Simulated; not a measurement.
# Preparing BeH2 (Ibam) as a host crystal, part 2 of 3

Aim: the runs on the perfect crystal BeH2 (Ibam) that a defect calculation needs first.

Plane-wave PAW DFT, r2SCAN; relaxation of the host's cell and atoms (the session's first sound run).

So far: Set-up; Host cell relaxation; Primitive cell on a dense mesh.

### 4. Self-consistent run

This step: plane-wave PAW DFT, r2SCAN; single point of the defect-free supercell, a test of its k-points.

System of this step: BeH2 (Ibam). The cell holds 72 atoms: 24 Be and 48 H. Its edges and angles: a = 11.767 Å, b = 8.668 Å, c = 9.848 Å, α = 78.6°, β = 46.2°, γ = 55.1°.

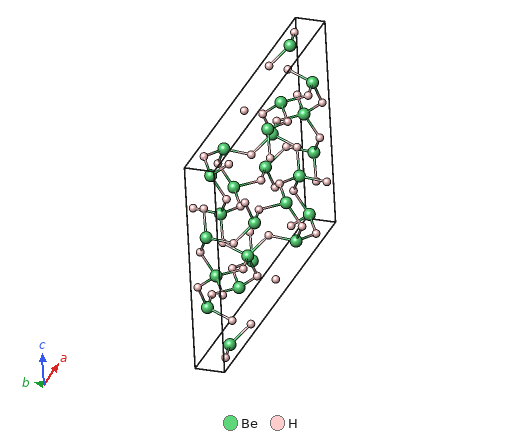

The cell of this step (beryllium green, hydrogen pink). Bonds to atoms that aren't drawn are left out.

File pristine.sampling/input.yaml:

```yaml
crystal:
  lattice:
    - [0.0, 8.9530217314, 7.636194644]
    - [4.101265991, 0.0, 7.636194644]
    - [4.101265991, 8.9530217314, 0.0]
  atoms:
    - { symbol: Be, position: [0.125, 0.625, 0.375] }
    - { symbol: Be, position: [0.375, 0.875, 0.625] }
    - { symbol: Be, position: [0.625, 0.125, 0.875] }
    - { symbol: Be, position: [0.875, 0.375, 0.125] }
    - { symbol: Be, position: [0.125, 0.625, 0.875] }
    - { symbol: Be, position: [0.375, 0.875, 0.125] }
    - { symbol: Be, position: [0.625, 0.125, 0.375] }
    - { symbol: Be, position: [0.875, 0.375, 0.625] }
    - { symbol: Be, position: [0.022785241, 0.477214759, 0.6453093274] }
    - { symbol: Be, position: [0.272785241, 0.727214759, 0.8953093274] }
    - { symbol: Be, position: [0.522785241, 0.977214759, 0.1453093274] }
    - { symbol: Be, position: [0.772785241, 0.227214759, 0.3953093274] }
    - { symbol: Be, position: [0.1453093274, 0.3546906726, 0.022785241] }
    - { symbol: Be, position: [0.3953093274, 0.6046906726, 0.272785241] }
    - { symbol: Be, position: [0.6453093274, 0.8546906726, 0.522785241] }
    - { symbol: Be, position: [0.8953093274, 0.1046906726, 0.772785241] }
    - { symbol: Be, position: [0.1046906726, 0.8953093274, 0.227214759] }
    - { symbol: Be, position: [0.3546906726, 0.1453093274, 0.477214759] }
    - { symbol: Be, position: [0.6046906726, 0.3953093274, 0.727214759] }
    - { symbol: Be, position: [0.8546906726, 0.6453093274, 0.977214759] }
    - { symbol: Be, position: [0.227214759, 0.772785241, 0.6046906726] }
    - { symbol: Be, position: [0.477214759, 0.022785241, 0.8546906726] }
    - { symbol: Be, position: [0.727214759, 0.272785241, 0.1046906726] }
    - { symbol: Be, position: [0.977214759, 0.522785241, 0.3546906726] }
    - { symbol: H, position: [0.169147821, 0.9826932458, 0.2425507529] }
    - { symbol: H, position: [0.419147821, 0.2326932458, 0.4925507529] }
    - { symbol: H, position: [0.669147821, 0.4826932458, 0.7425507529] }
    - { symbol: H, position: [0.919147821, 0.7326932458, 0.9925507529] }
    - { symbol: H, position: [0.0173067542, 0.830852179, 0.3943918197] }
    - { symbol: H, position: [0.2673067542, 0.080852179, 0.6443918197] }
    - { symbol: H, position: [0.5173067542, 0.330852179, 0.8943918197] }
    - { symbol: H, position: [0.7673067542, 0.580852179, 0.1443918197] }
    - { symbol: H, position: [0.2425507529, 0.6056081803, 0.669147821] }
    - { symbol: H, position: [0.4925507529, 0.8556081803, 0.919147821] }
    - { symbol: H, position: [0.7425507529, 0.1056081803, 0.169147821] }
    - { symbol: H, position: [0.9925507529, 0.3556081803, 0.419147821] }
    - { symbol: H, position: [0.1056081803, 0.7425507529, 0.9826932458] }
    - { symbol: H, position: [0.3556081803, 0.9925507529, 0.2326932458] }
    - { symbol: H, position: [0.6056081803, 0.2425507529, 0.4826932458] }
    - { symbol: H, position: [0.8556081803, 0.4925507529, 0.7326932458] }
    - { symbol: H, position: [0.2330608952, 0.7669391048, 0.4560145678] }
    - { symbol: H, position: [0.4830608952, 0.0169391048, 0.7060145678] }
    - { symbol: H, position: [0.7330608952, 0.2669391048, 0.9560145678] }
    - { symbol: H, position: [0.9830608952, 0.5169391048, 0.2060145678] }
    - { symbol: H, position: [0.2060145678, 0.2939854322, 0.4830608952] }
    - { symbol: H, position: [0.4560145678, 0.5439854322, 0.7330608952] }
    - { symbol: H, position: [0.7060145678, 0.7939854322, 0.9830608952] }
    - { symbol: H, position: [0.9560145678, 0.0439854322, 0.2330608952] }
    - { symbol: H, position: [0.0169391048, 0.4830608952, 0.7939854322] }
    - { symbol: H, position: [0.2669391048, 0.7330608952, 0.0439854322] }
    - { symbol: H, position: [0.5169391048, 0.9830608952, 0.2939854322] }
    - { symbol: H, position: [0.7669391048, 0.2330608952, 0.5439854322] }
    - { symbol: H, position: [0.0439854322, 0.9560145678, 0.7669391048] }
    - { symbol: H, position: [0.2939854322, 0.2060145678, 0.0169391048] }
    - { symbol: H, position: [0.5439854322, 0.4560145678, 0.2669391048] }
    - { symbol: H, position: [0.7939854322, 0.7060145678, 0.5169391048] }
    - { symbol: H, position: [0.1443918197, 0.5074492471, 0.2673067542] }
    - { symbol: H, position: [0.3943918197, 0.7574492471, 0.5173067542] }
    - { symbol: H, position: [0.6443918197, 0.0074492471, 0.7673067542] }
    - { symbol: H, position: [0.8943918197, 0.2574492471, 0.0173067542] }
    - { symbol: H, position: [0.0074492471, 0.6443918197, 0.580852179] }
    - { symbol: H, position: [0.2574492471, 0.8943918197, 0.830852179] }
    - { symbol: H, position: [0.5074492471, 0.1443918197, 0.080852179] }
    - { symbol: H, position: [0.7574492471, 0.3943918197, 0.330852179] }
    - { symbol: H, position: [0.2326932458, 0.419147821, 0.8556081803] }
    - { symbol: H, position: [0.4826932458, 0.669147821, 0.1056081803] }
    - { symbol: H, position: [0.7326932458, 0.919147821, 0.3556081803] }
    - { symbol: H, position: [0.9826932458, 0.169147821, 0.6056081803] }
    - { symbol: H, position: [0.080852179, 0.2673067542, 0.0074492471] }
    - { symbol: H, position: [0.330852179, 0.5173067542, 0.2574492471] }
    - { symbol: H, position: [0.580852179, 0.7673067542, 0.5074492471] }
    - { symbol: H, position: [0.830852179, 0.0173067542, 0.7574492471] }
basis:
  ecutwfc: 500
  xc_grid: 2
hamiltonian:
  xc: r2scan
kpoints:
  mp_grid: { grid: [1, 1, 1] }
scf:
  occupations: { method: fermi_dirac, width: 0.01 }
  max_iter: 80
```

The run is started by

```
> dft run input.yaml --threads 4 --pin off --max-ram 7536MiB --backend cpu --events-out ev --progress --plain --runs-dir out
```

Numbers of over 12 decimals in the logs are rounded to 6 here.

What it wrote:

```text
[...]
Crystal: 72 atoms, lattice volume = 560.783 Å³
Basis set: ecut = 500 eV, 14213 PW (Γ), exchange–correlation on 180×128×144 points (8 copies of the dense FFT grid, shifted against one another)
Bands: 120, of which v1, the nominal top of the filled ones, is band 48 counted from 1 (47 counted from 0)
Symmetry: 32 space group operations
[...]
k-points: 1
[...]
SCF iter   1: F=—  HF=-3011.061286 eV  |F-HF|=—  |Δ(HF+E_count)|=         —  Δρ=4.77e-3  dr2=1.36e-1  dr2_τ=7.80e-1  ethr=1.77e-3  ⟨swp⟩=7.0  Hψ=629  notcnv=0  defer=17
[...]
SCF iter   7: F=-3011.200937 eV  HF=-3011.200937 eV  |F-HF|=7.57e-9  |Δ(HF+E_count)|=   1.96e-6  Δρ=1.66e-6  dr2=1.23e-8  dr2_τ=5.43e-10  ethr=5.84e-10  ⟨swp⟩=3.0  Hψ=110  notcnv=0
SCF 1 converged in 7 iterations: F = -3011.200937 eV  dr2 = 1.23e-8
[...]
SCF converged after 7 iterations
Free energy (F): -3011.200937 eV
[...]
Internal energy: -3011.200937 eV  (E = F + TS)
E sigma→0 (E₀):  -3011.200937 eV
Fermi energy:    1.138210 eV
[...]
```

Elapsed: 1.5 s, on 4 threads of Intel Xeon 6975P-C (Granite Rapids), shared host; peak memory 0.92 GiB.

This step gave:

```
energy over dense mesh : 0.01077 eV/atom
```

### 5. Defect free supercell relaxed from its symmetric sites

This cell, the one that will hold the defects, is built from the relaxed host. Its coarser k-points can move the atoms a little, so it is relaxed from the symmetric sites, as the reference for the test of stability.

This step: plane-wave PAW DFT, r2SCAN; relaxation of the defect-free supercell from its symmetric sites.

pristine.symmetric/input.yaml, as its differences from pristine.sampling/input.yaml of step 4:

```diff
@@ -88 +88,12 @@
   max_iter: 80
+output:
+  forces: true
+relax:
+  f_tol: 0.01
+  max_steps: 60
+  escape_saddle: false
+checkpoint:
+  write: "../pristine.symmetric.run"
+  compress: false
+  write_wavefunctions: false
+  write_every: 100000
```

What it wrote:

```text
[...]
Crystal: 72 atoms, lattice volume = 560.783 Å³
Basis set: ecut = 500 eV, 14213 PW (Γ), exchange–correlation on 180×128×144 points (8 copies of the dense FFT grid, shifted against one another)
Bands: 120, of which v1, the nominal top of the filled ones, is band 48 counted from 1 (47 counted from 0)
Symmetry: 32 space group operations
[...]
k-points: 1
[...]
SCF iter   1: F=—  HF=-3011.061286 eV  |F-HF|=—  |Δ(HF+E_count)|=         —  Δρ=4.77e-3  dr2=1.36e-1  dr2_τ=7.80e-1  ethr=1.77e-3  ⟨swp⟩=7.0  Hψ=629  notcnv=0  defer=17
[...]
SCF iter   6: F=-3011.200936 eV  HF=-3011.200935 eV  |F-HF|=1.58e-6  |Δ(HF+E_count)|=   1.28e-5  Δρ=2.23e-5  dr2=1.93e-6  dr2_τ=6.59e-8  ethr=2.60e-9  ⟨swp⟩=4.0  Hψ=205  notcnv=0
SCF 1 converged in 6 iterations: F = -3011.200936 eV  dr2 = 1.93e-6
[...]
relax step   1: F+E_penalty+E_count = -3011.20093627 eV  Δ(F+E_penalty+E_count) = +0.000e0 eV  max|allowed force component| = 1.196e-1 eV/Å  Δτ_max = 0.0000 Å  (6 SCF iters, dr2 threshold 2.50e-6 eV, accepted)
[...]
relax step   2: F+E_penalty+E_count = -3011.21691771 eV  Δ(F+E_penalty+E_count) = -1.598e-2 eV  max|allowed force component| = 5.825e-2 eV/Å  Δτ_max = 0.0131 Å  (5 SCF iters, dr2 threshold 8.94e-7 eV, accepted)
relax step   3: F+E_penalty+E_count = -3011.22067127 eV  Δ(F+E_penalty+E_count) = -3.754e-3 eV  max|allowed force component| = 1.061e-2 eV/Å  Δτ_max = 0.0080 Å  (5 SCF iters, dr2 threshold 2.12e-7 eV, accepted)
SCF iter   1: F=—  HF=-3011.220857 eV  |F-HF|=—  |Δ(HF+E_count)|=         —  Δρ=1.95e-4  dr2=1.34e-4  dr2_τ=7.98e-6  ethr=2.01e-6  ⟨swp⟩=2.0  Hψ=124  notcnv=0  defer=3
[...]
SCF iter   4: F=-3011.220823 eV  HF=-3011.220823 eV  |F-HF|=9.67e-9  |Δ(HF+E_count)|=   2.56e-7  Δρ=1.42e-6  dr2=1.29e-8  dr2_τ=2.53e-10  ethr=1.04e-10  ⟨swp⟩=4.0  Hψ=202  notcnv=0
SCF 4 converged in 4 iterations: F = -3011.220823 eV  dr2 = 1.29e-8
relax step   4: F+E_penalty+E_count = -3011.22082343 eV  Δ(F+E_penalty+E_count) = -1.522e-4 eV  max|allowed force component| = 9.636e-4 eV/Å  Δτ_max = 0.0019 Å  (4 SCF iters, accepted)
[...]
SCF iter   2: F=-3011.220823 eV  HF=-3011.220823 eV  |F-HF|=4.37e-9  |Δ(HF+E_count)|=   6.66e-9  Δρ=8.69e-7  dr2=4.74e-9  dr2_τ=7.35e-11  ethr=1.35e-11  ⟨swp⟩=2.0  Hψ=172  notcnv=0
SCF 5 converged in 2 iterations: F = -3011.220823 eV  dr2 = 4.74e-9
SCF converged after 2 iterations
Free energy (F): -3011.220823 eV
[...]
Internal energy: -3011.220823 eV  (E = F + TS)
E sigma→0 (E₀):  -3011.220823 eV
Fermi energy:    1.156801 eV
[...]
--- Forces (eV/Å), atoms counted from 1 ---
  atom   1  Be     0.00000000     0.00000000    -0.00000000
  atom   2  Be     0.00000000    -0.00000000     0.00000000
  atom   3  Be     0.00000000     0.00000000    -0.00000000
  atom   4  Be     0.00000000     0.00000000    -0.00000000
  atom   5  Be    -0.00000000     0.00000000     0.00000000
  atom   6  Be     0.00000000     0.00000000     0.00000000
  atom   7  Be     0.00000000     0.00000000    -0.00000000
  atom   8  Be    -0.00000000     0.00000000     0.00000000
  atom   9  Be     0.00061337    -0.00001537    -0.00000000
  atom  10  Be     0.00061337    -0.00001537    -0.00000000
  atom  11  Be     0.00061337    -0.00001537     0.00000000
  atom  12  Be     0.00061337    -0.00001537    -0.00000000
  atom  13  Be    -0.00061337    -0.00001537    -0.00000000
  atom  14  Be    -0.00061337    -0.00001537     0.00000000
  atom  15  Be    -0.00061337    -0.00001537     0.00000000
  atom  16  Be    -0.00061337    -0.00001537    -0.00000000
  atom  17  Be     0.00061337     0.00001537     0.00000000
  atom  18  Be     0.00061337     0.00001537     0.00000000
  atom  19  Be     0.00061337     0.00001537     0.00000000
  atom  20  Be     0.00061337     0.00001537    -0.00000000
  atom  21  Be    -0.00061337     0.00001537    -0.00000000
  atom  22  Be    -0.00061337     0.00001537    -0.00000000
  atom  23  Be    -0.00061337     0.00001537    -0.00000000
  atom  24  Be    -0.00061337     0.00001537    -0.00000000
  atom  25  H     -0.00018612     0.00034300     0.00038895
  atom  26  H     -0.00018612     0.00034300     0.00038895
  atom  27  H     -0.00018612     0.00034300     0.00038895
  atom  28  H     -0.00018612     0.00034300     0.00038895
  atom  29  H     -0.00018612     0.00034300    -0.00038895
  atom  30  H     -0.00018612     0.00034300    -0.00038895
  atom  31  H     -0.00018612     0.00034300    -0.00038895
  atom  32  H     -0.00018612     0.00034300    -0.00038895
  atom  33  H      0.00018612     0.00034300    -0.00038895
  atom  34  H      0.00018612     0.00034300    -0.00038895
  atom  35  H      0.00018612     0.00034300    -0.00038895
  atom  36  H      0.00018612     0.00034300    -0.00038895
  atom  37  H     -0.00018612    -0.00034300    -0.00038895
  atom  38  H     -0.00018612    -0.00034300    -0.00038895
  atom  39  H     -0.00018612    -0.00034300    -0.00038895
  atom  40  H     -0.00018612    -0.00034300    -0.00038895
[...]
atom  61  H     -0.00018612    -0.00034300     0.00038895
  atom  62  H     -0.00018612    -0.00034300     0.00038895
  atom  63  H     -0.00018612    -0.00034300     0.00038895
  atom  64  H     -0.00018612    -0.00034300     0.00038895
  atom  65  H      0.00018612    -0.00034300     0.00038895
  atom  66  H      0.00018612    -0.00034300     0.00038895
  atom  67  H      0.00018612    -0.00034300     0.00038895
  atom  68  H      0.00018612    -0.00034300     0.00038895
  atom  69  H      0.00018612    -0.00034300    -0.00038895
  atom  70  H      0.00018612    -0.00034300    -0.00038895
  atom  71  H      0.00018612    -0.00034300    -0.00038895
  atom  72  H      0.00018612    -0.00034300    -0.00038895
  max |Σ_I F_I| component: 1.57e-18 eV/Å
--- Relaxed structure (4 steps of the walk, 4 accepted, 0 SCFs on fresh bases) ---
  F+E_penalty+E_count = -3011.22082343 eV   max|allowed force component| = 9.636e-4 eV/Å
  atoms:
    - { symbol: Be, position: [0.125000, 0.625000, 0.375000] }
    - { symbol: Be, position: [0.375000, 0.875000, 0.625000] }
    - { symbol: Be, position: [0.625000, 0.125, 0.875000] }
    - { symbol: Be, position: [0.875000, 0.375000, 0.125] }
    - { symbol: Be, position: [0.125, 0.625000, 0.875000] }
    - { symbol: Be, position: [0.375000, 0.875000, 0.125] }
    - { symbol: Be, position: [0.625000, 0.125000, 0.375000] }
    - { symbol: Be, position: [0.875000, 0.375000, 0.625000] }
    - { symbol: Be, position: [0.024442, 0.475558, 0.643456] }
    - { symbol: Be, position: [0.274442, 0.725558, 0.893456] }
    - { symbol: Be, position: [0.524442, 0.975558, 0.143456] }
    - { symbol: Be, position: [0.774442, 0.225558, 0.393456] }
    - { symbol: Be, position: [0.143456, 0.356544, 0.024442] }
    - { symbol: Be, position: [0.393456, 0.606544, 0.274442] }
    - { symbol: Be, position: [0.643456, 0.856544, 0.524442] }
    - { symbol: Be, position: [0.893456, 0.106544, 0.774442] }
    - { symbol: Be, position: [0.106544, 0.893456, 0.225558] }
    - { symbol: Be, position: [0.356544, 0.143456, 0.475558] }
    - { symbol: Be, position: [0.606544, 0.393456, 0.725558] }
    - { symbol: Be, position: [0.856544, 0.643456, 0.975558] }
    - { symbol: Be, position: [0.225558, 0.774442, 0.606544] }
    - { symbol: Be, position: [0.475558, 0.024442, 0.856544] }
    - { symbol: Be, position: [0.725558, 0.274442, 0.106544] }
    - { symbol: Be, position: [0.975558, 0.524442, 0.356544] }
    - { symbol: H, position: [0.169846, 0.981756, 0.241462] }
    - { symbol: H, position: [0.419846, 0.231756, 0.491462] }
    - { symbol: H, position: [0.669846, 0.481756, 0.741462] }
    - { symbol: H, position: [0.919846, 0.731756, 0.991462] }
    - { symbol: H, position: [0.018244, 0.830154, 0.393064] }
    - { symbol: H, position: [0.268244, 0.080154, 0.643064] }
    - { symbol: H, position: [0.518244, 0.330154, 0.893064] }
    - { symbol: H, position: [0.768244, 0.580154, 0.143064] }
    - { symbol: H, position: [0.241462, 0.606936, 0.669846] }
    - { symbol: H, position: [0.491462, 0.856936, 0.919846] }
    - { symbol: H, position: [0.741462, 0.106936, 0.169846] }
    - { symbol: H, position: [0.991462, 0.356936, 0.419846] }
    - { symbol: H, position: [0.106936, 0.741462, 0.981756] }
    - { symbol: H, position: [0.356936, 0.991462, 0.231756] }
    - { symbol: H, position: [0.606936, 0.241462, 0.481756] }
    - { symbol: H, position: [0.856936, 0.491462, 0.731756] }
    - { symbol: H, position: [0.233771, 0.766229, 0.456402] }
    - { symbol: H, position: [0.483771, 0.016229, 0.706402] }
    - { symbol: H, position: [0.733771, 0.266229, 0.956402] }
    - { symbol: H, position: [0.983771, 0.516229, 0.206402] }
    - { symbol: H, position: [0.206402, 0.293598, 0.483771] }
    - { symbol: H, position: [0.456402, 0.543598, 0.733771] }
    - { symbol: H, position: [0.706402, 0.793598, 0.983771] }
    - { symbol: H, position: [0.956402, 0.043598, 0.233771] }
    - { symbol: H, position: [0.016229, 0.483771, 0.793598] }
    - { symbol: H, position: [0.266229, 0.733771, 0.043598] }
    - { symbol: H, position: [0.516229, 0.983771, 0.293598] }
    - { symbol: H, position: [0.766229, 0.233771, 0.543598] }
    - { symbol: H, position: [0.043598, 0.956402, 0.766229] }
    - { symbol: H, position: [0.293598, 0.206402, 0.016229] }
    - { symbol: H, position: [0.543598, 0.456402, 0.266229] }
    - { symbol: H, position: [0.793598, 0.706402, 0.516229] }
    - { symbol: H, position: [0.143064, 0.508538, 0.268244] }
    - { symbol: H, position: [0.393064, 0.758538, 0.518244] }
    - { symbol: H, position: [0.643064, 0.008538, 0.768244] }
    - { symbol: H, position: [0.893064, 0.258538, 0.018244] }
    - { symbol: H, position: [0.008538, 0.643064, 0.580154] }
    - { symbol: H, position: [0.258538, 0.893064, 0.830154] }
    - { symbol: H, position: [0.508538, 0.143064, 0.080154] }
    - { symbol: H, position: [0.758538, 0.393064, 0.330154] }
    - { symbol: H, position: [0.231756, 0.419846, 0.856936] }
    - { symbol: H, position: [0.481756, 0.669846, 0.106936] }
    - { symbol: H, position: [0.731756, 0.919846, 0.356936] }
    - { symbol: H, position: [0.981756, 0.169846, 0.606936] }
    - { symbol: H, position: [0.080154, 0.268244, 0.008538] }
    - { symbol: H, position: [0.330154, 0.518244, 0.258538] }
    - { symbol: H, position: [0.580154, 0.768244, 0.508538] }
    - { symbol: H, position: [0.830154, 0.018244, 0.758538] }
```

Wall time 5.7 s (4 threads); peak memory 0.92 GiB; 20 s of CPU time.

Relaxation path:

| step | energy less that of the first step (eV) | largest force component (eV/Å) |
| --- | --- | --- |
| 1 | 0.0000 | 0.1196 |
| 2 | -0.0160 | 0.0582 |
| 3 | -0.0197 | 0.0106 |
| 4 | -0.0199 | 0.0010 |

Forces are held to the 32 operations that the run works with; a distortion that breaks them can't arise in this run.

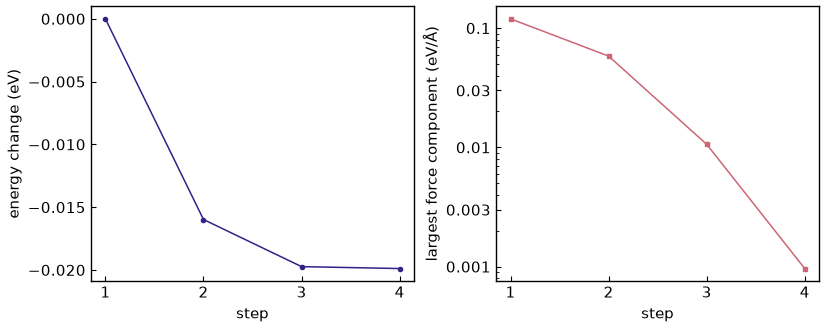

Energy and largest force along the relaxation.

The atoms that moved most (Å):

| atom | dx | dy | dz | length |
| --- | --- | --- | --- | --- |
| Be10 | -0.014 | -0.002 | 0.000 | 0.015 |
| Be15 | 0.014 | -0.002 | 0.000 | 0.015 |
| Be9 | -0.014 | -0.002 | 0.000 | 0.015 |
| Be12 | -0.014 | -0.002 | 0.000 | 0.015 |
| Be11 | -0.014 | -0.002 | 0.000 | 0.015 |
| Be20 | -0.014 | 0.002 | 0.000 | 0.015 |
| Be17 | -0.014 | 0.002 | 0.000 | 0.015 |
| Be13 | 0.014 | -0.002 | 0.000 | 0.015 |

The relaxation ends 0.3 meV an atom lower, with a largest force component of 9.6e-4 eV/Å.

(Continued in part 3 of 3.)

[Logs are printed without paths, hosts, clocks, repeated set-up lines and the standing remarks that a program may print on its own settings, such as how far it seeks lower states.]

[Hosts, paths, dates, database ids (printed as entryN), source tags and the programs' standing remarks are cut or masked in the printed files.]

[Runs of the host that timed out are not shown.]

[For some hosts the program warned that the k-mesh of the response run may be too coarse for force constants and the static dielectric constant; such warnings are not always shown.]
